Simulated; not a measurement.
# TiSi2: an energy map of one atom, part 2 of 2

The task, for TiSi2: map the energy of atom 1 (Ti) over a plane.

DFT PBEsol, scalar-relativistic, plane waves, PAW. The steps go on from the part before.

**10. Changed: xc pbe**

Contents of input.yaml:

```yaml
crystal:
  lattice:
    - [1.7585247991, -6.674123944, 0.0]
    - [1.7585247991, 6.674123944, 0.0]
    - [0.0, 0.0, 3.5556151821]
  atoms:
    - { symbol: Ti, position: [0.7493945805, -0.0905896551, 0.75] }
    - { symbol: Ti, position: [0.102482742, 0.897517258, 0.25] }
    - { symbol: Si, position: [0.5599863191, 0.4400136809, 0.75] }
    - { symbol: Si, position: [0.4400136809, 0.5599863191, 0.25] }
    - { symbol: Si, position: [0.2497198029, 0.7502801971, 0.75] }
    - { symbol: Si, position: [0.7502801971, 0.2497198029, 0.25] }
basis:
  ecutwfc: 420
kpoints:
  mp_grid: { grid: [14, 14, 14] }
hamiltonian:
  xc: pbe
scf:
  occupations: { method: gaussian, width: 0.15 }
output:
  forces: true
  eigenvalues: true
  stress: true
```

Launch:

```console
$ dft run input.yaml --threads 2 --pin off --max-ram 5120MiB --backend cpu --events-out ev --progress --plain --runs-dir out
```

Output:

```text
Warning: RAYON_NUM_THREADS=2 ignored (pool sized by the plan → 2); use --threads N
Engine: dft, x86_64-unknown-linux-gnu
Pseudopotentials: kind: paw
Pseudopotential: Ti, paw, valence charge 12, recommended cutoff 420 eV (normal), Ti.paw
Pseudopotential: Si, paw, valence charge 4, recommended cutoff 420 eV (normal), Si.paw
Functional definition: PBE
  parameter kappa = 0.804
  parameter beta = 0.06672455060314922
  exchange = pbe_x(kappa = kappa, mu = beta*pi^2/3)
  correlation = pbe_c(beta = beta)
Crystal: 6 atoms, lattice volume = 83.462 Å³
Basis set: ecut = 420 eV, 1633 PW (Γ), exchange–correlation on 96×96×48 points (8 copies of the dense FFT grid, shifted against one another)
Bands: 26, of which v1, the nominal top of the filled ones, is band 20 counted from 1 (19 counted from 0)
Symmetry: 2 space group operations
Space group: Pm (ITA 6), of the structure as read, at distance tolerance 4.4e-5 Å
k-points: 800 of 2744 (time reversal used)
Non-local potential: Ti, projectors of the file, l = 0: 3, l = 1: 2, l = 2: 3, l = 3: 1
Non-local potential: Si, projectors of the file, l = 0: 2, l = 1: 2, l = 2: 2
PAW form: soft (Blöchl's): semilocal exchange-correlation on the pseudo side does not see the compensation charge
PAW one-centre angular grid: Ti, 590 points (default); XC on 64 Gauss nodes
PAW one-centre angular grid: Si, 110 points (default); XC on 64 Gauss nodes
Initial density: superposition of atomic densities (neutral atoms: chi_scale 0, normalization atom), corrected by the library's trained network
Initial wavefunctions: pseudopotential atomic-orbital guess
Functional: x = pbe(κ = 0.804, μ = 0.2195149727645171), c = pbe(β = 0.06672455060314922)
SCF iter   1: F=—  HF=-7542.398770 eV  |F-HF|=—  |Δ(HF+E_count)|=         —  Δρ=7.22e-3  dr2=7.88e-2  ethr=1.77e-3  ⟨swp⟩=5.8  Hψ=102361  notcnv=0
preconditioner: auto → Kerker (q_TF=auto, 2.414 Å⁻¹)  [metal: Δε(μ)=0.001 eV  Ē_g=6.297 eV  σ=0.150 eV  W_gap=0.00  n_scr=18 (ndim 8)  ℏωp=19.9 eV  f_vac=0.000  D(μ)=2.52/eV (n_scr^D=18)]
SCF iter   2: F=—  HF=-7542.390001 eV  |F-HF|=—  |Δ(HF+E_count)|=   8.77e-3  Δρ=3.63e-3  dr2=2.49e-2  ethr=1.97e-4  ⟨swp⟩=1.0  Hψ=27200  notcnv=0  defer=1
SCF iter   3: F=—  HF=-7542.386641 eV  |F-HF|=—  |Δ(HF+E_count)|=   3.36e-3  Δρ=6.51e-4  dr2=9.23e-4  ethr=6.23e-5  ⟨swp⟩=2.4  Hψ=26242  notcnv=0  defer=1
SCF iter   4: F=—  HF=-7542.386476 eV  |F-HF|=—  |Δ(HF+E_count)|=   1.64e-4  Δρ=1.93e-4  dr2=5.41e-5  ethr=2.31e-6  ⟨swp⟩=2.3  Hψ=26984  notcnv=0  defer=1
SCF iter   5: F=—  HF=-7542.386593 eV  |F-HF|=—  |Δ(HF+E_count)|=   1.16e-4  Δρ=5.25e-5  dr2=3.23e-6  ethr=1.35e-7  ⟨swp⟩=2.0  Hψ=27773  notcnv=0  defer=1
SCF iter   6: F=—  HF=-7542.386592 eV  |F-HF|=—  |Δ(HF+E_count)|=   2.89e-7  Δρ=1.32e-5  dr2=1.89e-7  ethr=8.07e-9  ⟨swp⟩=2.7  Hψ=34586  notcnv=0  defer=1
SCF iter   7: F=-7542.386592 eV  HF=-7542.386592 eV  |F-HF|=2.48e-9  |Δ(HF+E_count)|=   1.55e-8  Δρ=2.40e-6  dr2=5.53e-9  ethr=2.50e-10  ⟨swp⟩=7.7  Hψ=86832  notcnv=0
SCF 1 converged in 7 iterations: F = -7542.386592 eV  dr2 = 5.53e-9
SCF converged after 7 iterations
Free energy (F): -7542.386592 eV
Harris-Foulkes:  -7542.386592 eV  (|F-HF|=2.48e-9)
Internal energy: -7542.358478 eV  (E = F + TS)
E sigma→0 (E₀):  -7542.372535 eV
Entropy (-TS):   -0.028114 eV (-4.686 meV/atom)
Fermi energy:    13.027426 eV
--- Per-component energies (eV) ---
  E_band       = -210.815193
  E_kinetic    = 731.970216
  E_local      = -2212.791895  (includes V_loc(G=0)·N_el)
  E_nonlocal   = 123.415652
  E_hartree    = 974.048192
  E_xc         = -426.433033
  E_vxc        = -445.270241  (∫ρ·V_xc dr)
  E_paw        = -4149.158385  (= ΣΔE_a)
  E_vpaw       = -356.237553  (= ΣTr[D̂ρ^β])
  E_aug_tail   = 0.000285  (compensation charges beyond the density's cutoff)
  E_ewald      = -2583.409510
  E_smearing   = -0.028114  (= −TS)
  E_closure    = 0.000000  (closes the sum)
  Σ components = -7542.386592   (vs F -7542.386592, Δ=0.00e0)
--- Forces (eV/Å), atoms counted from 1 ---
  atom   1  Ti    10.02159923     5.82415550     0.00000000
  atom   2  Ti    -0.51370178    -1.49039112     0.00000000
  atom   3  Si    -2.68752926    -2.81944812     0.00000000
  atom   4  Si    -6.04499132    -0.87685165     0.00000000
  atom   5  Si    -0.32680816    -0.23590678     0.00000000
  atom   6  Si    -0.44859347    -0.40155373     0.00000000
  max |Σ_I F_I| component: 2.47e-5 eV/Å
--- Stress (GPa, compression-positive) ---
       20.374544       9.670104       0.000000
        9.670106      13.754555       0.000000
        0.000000       0.000000      23.991510
  P = ⅓ Tr σ = 19.3735 GPa (193.735 kbar)
--- Band table (eV; the first three rows and the last of 800) ---
  k-point 0: bands = ["-43.5366", "-43.1446", "-19.8857", "-19.8853", "-19.8389", "-19.6531", "-19.6107", "-19.4325", "0.0665", "2.4450", "4.6132", "9.3706", "9.9322", "10.1090", "10.1928", "10.3736", "10.9485", "11.1321", "12.6420", "12.9327", "13.3831", "13.6828", "14.0907", "14.3104", "15.0021", "15.4708"]
  k-point 1: bands = ["-43.5364", "-43.1444", "-19.8899", "-19.8846", "-19.8385", "-19.6565", "-19.6105", "-19.4323", "0.1278", "2.4970", "4.6665", "8.9021", "9.6562", "9.8996", "10.4196", "10.6251", "10.9672", "11.1738", "12.6335", "12.9914", "13.3312", "13.5972", "14.1884", "14.3586", "15.0665", "15.6025"]
  k-point 2: bands = ["-43.5358", "-43.1438", "-19.9003", "-19.8841", "-19.8377", "-19.6657", "-19.6097", "-19.4317", "0.3107", "2.6524", "4.8165", "8.0128", "8.9059", "9.9633", "10.4565", "10.9639", "11.1238", "11.2459", "12.5474", "12.9491", "13.2012", "13.4589", "14.2428", "14.6677", "15.1414", "15.8459"]
  k-point 799: bands = ["-43.5323", "-43.1402", "-19.9599", "-19.8909", "-19.8327", "-19.7085", "-19.6066", "-19.4290", "3.2480", "3.2821", "3.9500", "4.1496", "9.3333", "9.5059", "9.9126", "9.9789", "11.1664", "11.6097", "12.2588", "12.9210", "13.7053", "13.9237", "14.1646", "14.8639", "14.9111", "15.4652"]
```

It took 39 s on 2 threads of Intel Xeon 6975P-C (Granite Rapids), shared host; peak memory 1.6 GiB.

```
    run     ending   energy change  pressure (GPa)  gap (eV)  force (eV/Å)  cycles  time
 step 9  converged               -            15.1      0.00         11.40       7  51 s
variant  converged  not comparable            19.4      0.00         11.59       7  39 s
```

Total energies don't compare across a change of functional; the pressure goes from 15.1 to 19.4 GPa and the largest force goes from 11.40 to 11.59 eV/Å. At this fixed cell a higher pressure means that this functional prefers a larger volume than the reference.

**11. At p = -0.600, q = 0.300**

Contents of input.yaml:

```yaml
crystal:
  lattice:
    - [1.7585247991, -6.674123944, 0.0]
    - [1.7585247991, 6.674123944, 0.0]
    - [0.0, 0.0, 3.5556151821]
  atoms:
    - { symbol: Ti, position: [0.7044448609, -0.0456399355, 0.75] }
    - { symbol: Ti, position: [0.102482742, 0.897517258, 0.25] }
    - { symbol: Si, position: [0.5599863191, 0.4400136809, 0.75] }
    - { symbol: Si, position: [0.4400136809, 0.5599863191, 0.25] }
    - { symbol: Si, position: [0.2497198029, 0.7502801971, 0.75] }
    - { symbol: Si, position: [0.7502801971, 0.2497198029, 0.25] }
basis:
  ecutwfc: 420
kpoints:
  mp_grid: { grid: [14, 14, 14] }
hamiltonian:
  xc: pbesol
scf:
  occupations: { method: gaussian, width: 0.15 }
output:
  forces: true
  stress: true
  eigenvalues: true
  write_density: true
  write_potential: true
  elf: true
  volumetric_format: npy
```

Launch:

```console
$ dft run input.yaml --threads 2 --pin off --max-ram 5120MiB --backend cpu --events-out ev --progress --plain --runs-dir out
```

Output, shortened:

```text
Warning: RAYON_NUM_THREADS=2 ignored (pool sized by the plan → 2); use --threads N
[...]
Pseudopotentials: kind: paw
Pseudopotential: Ti, paw, valence charge 12, recommended cutoff 420 eV (normal), Ti.paw
Pseudopotential: Si, paw, valence charge 4, recommended cutoff 420 eV (normal), Si.paw
Functional definition: PBEsol
[...]
Crystal: 6 atoms, lattice volume = 83.462 Å³
Basis set: ecut = 420 eV, 1633 PW (Γ), exchange–correlation on 96×96×48 points (8 copies of the dense FFT grid, shifted against one another)
Bands: 26, of which v1, the nominal top of the filled ones, is band 20 counted from 1 (19 counted from 0)
Symmetry: 2 space group operations
Space group: Pm (ITA 6), of the structure as read, at distance tolerance 4.4e-5 Å
k-points: 800 of 2744 (time reversal used)
[...]
SCF iter   1: F=—  HF=-7434.590467 eV  |F-HF|=—  |Δ(HF+E_count)|=         —  Δρ=6.48e-3  dr2=3.79e-2  ethr=1.77e-3  ⟨swp⟩=5.8  Hψ=101951  notcnv=0
[...]
SCF iter   7: F=-7434.581788 eV  HF=-7434.581788 eV  |F-HF|=7.80e-9  |Δ(HF+E_count)|=   2.92e-8  Δρ=3.03e-6  dr2=1.00e-8  ethr=2.50e-10  ⟨swp⟩=11.5  Hψ=137619  notcnv=0
[...]
SCF converged after 7 iterations
Free energy (F): -7434.581788 eV
[...]
E sigma→0 (E₀):  -7434.572696 eV
Entropy (-TS):   -0.018184 eV (-3.031 meV/atom)
Fermi energy:    12.878512 eV
[...]
--- Forces (eV/Å), atoms counted from 1 ---
  atom   1  Ti     8.68797082    -6.51758264     0.00000000
  atom   2  Ti    -0.47305702     0.84772636     0.00000000
  atom   3  Si    -0.43261743     0.06609464     0.00000000
  atom   4  Si    -3.25946537    -1.25762952     0.00000000
  atom   5  Si    -4.08765968     5.64866959     0.00000000
  atom   6  Si    -0.43514201     1.21272475     0.00000000
[...]
--- Stress (GPa, compression-positive) ---
       12.710955      -9.645366       0.000000
       -9.645366      25.407896       0.000000
        0.000000       0.000000      10.023841
  P = ⅓ Tr σ = 16.0476 GPa (160.476 kbar)
--- Band table (eV; the first three rows and the last of 800) ---
[... band rows left out ...]
[...]
```

Wall time 51 s (2 threads of Intel Xeon 6975P-C (Granite Rapids), shared host); peak memory 1.5 GiB.

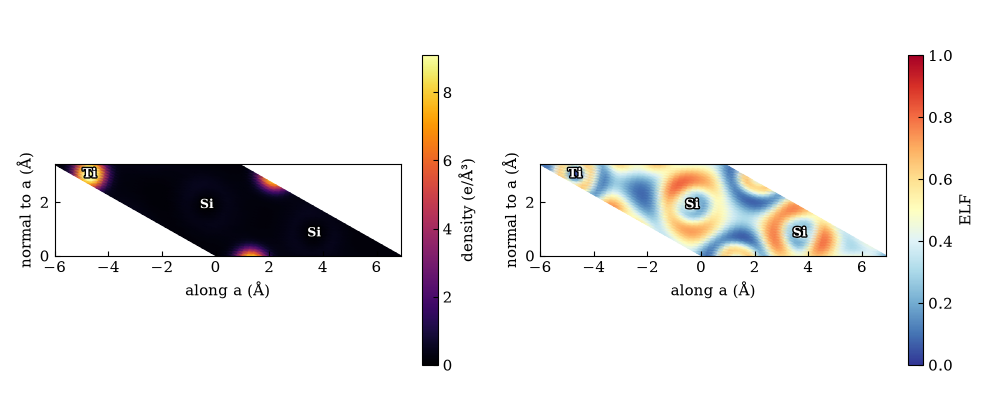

Density (left) and ELF (right) in a lattice plane of the grid's cell (edges 6.90 and 6.90 Å, at 0.250 of the third edge), which holds Ti and Si. Only atoms in the plane are labelled; the density scale stops at 9.09 e/Å³. Both are smooth fields of the valence electrons: close to the nuclei they are not physical.

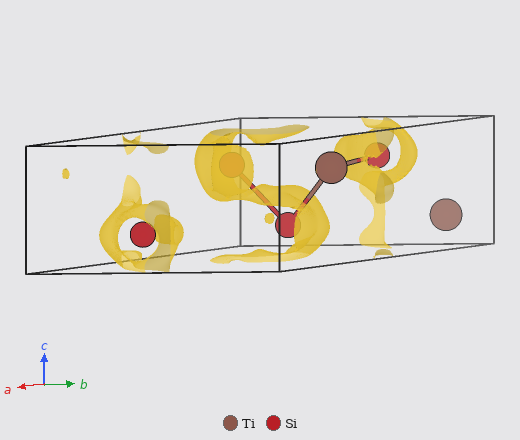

Surface of ELF = 0.72, drawn in one cell.

The highest ELF values outside the cores: 0.84 beside Si, off the lines to its neighbours, 0.9 Å from Si; 0.78 on the Si–Si line, 1.0 Å from Si; 0.78 on the Si–Ti line, 1.0 Å from Si.

**12. The scan collected**

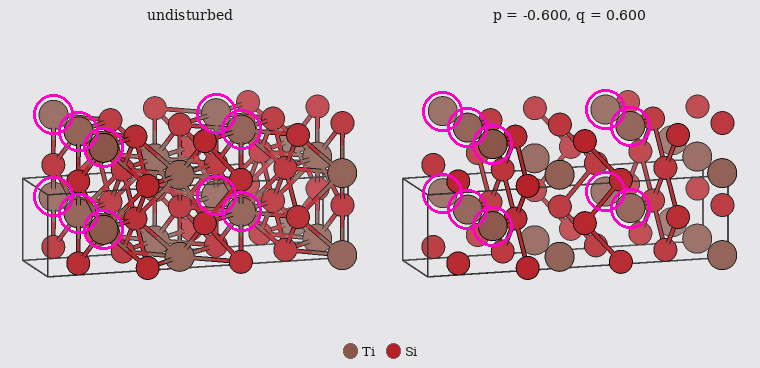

The undisturbed cell and the costliest point of the scan, at one scale, with neighbouring cells. Atom 1 and its images are ringed.

Energy above the undisturbed cell in eV/cell; points alike by symmetry are filled in, and a dash was not computed:

```
 p \ q  -0.600  -0.300  0.000  0.300  0.600
-0.600   5.860   3.493  2.468  3.227  6.722
-0.300       –       –      –      –      –
 0.000   2.005       –  0.000      –  3.080
 0.300       –       –      –      –      –
 0.600   5.860   3.493  2.468  3.227  6.722
```

Pressure in GPa:

```
 p \ q  -0.600  -0.300  0.000  0.300  0.600
-0.600    24.0    15.1   12.0   16.0   28.2
-0.300       –       –      –      –      –
 0.000     8.0       –    0.0      –   16.1
 0.300       –       –      –      –      –
 0.600    24.0    15.1   12.0   16.0   28.2
```

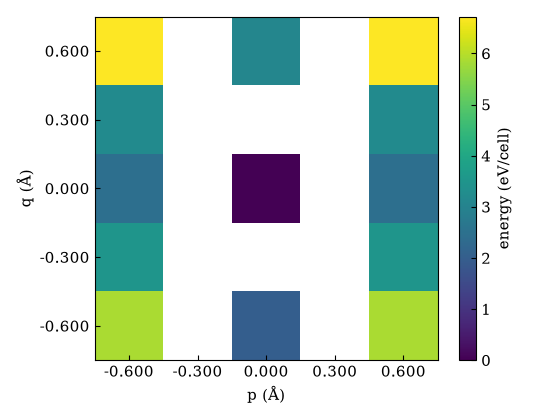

The energy map; blank cells were not computed.

**13. Results**

The summary covers parts 1 to 2.

```
                                 quantity                                                                                                value
                            highest point                                                            6.722 eV/cell at (p, q) = (-0.600, 0.600)
        lowest point away from the origin                                                                     2.005 eV/cell at (0.000, -0.600)
step 10, run with xc pbe (against step 9)  converged; the pressure goes from 15.1 to 19.4 GPa; the largest force goes from 11.40 to 11.59 eV/Å
```

In words: The undisturbed cell is the lowest computed point. Where forces pass 15 eV/Å atoms stand far too close, the PAW spheres overlap strongly and those numbers are rough.
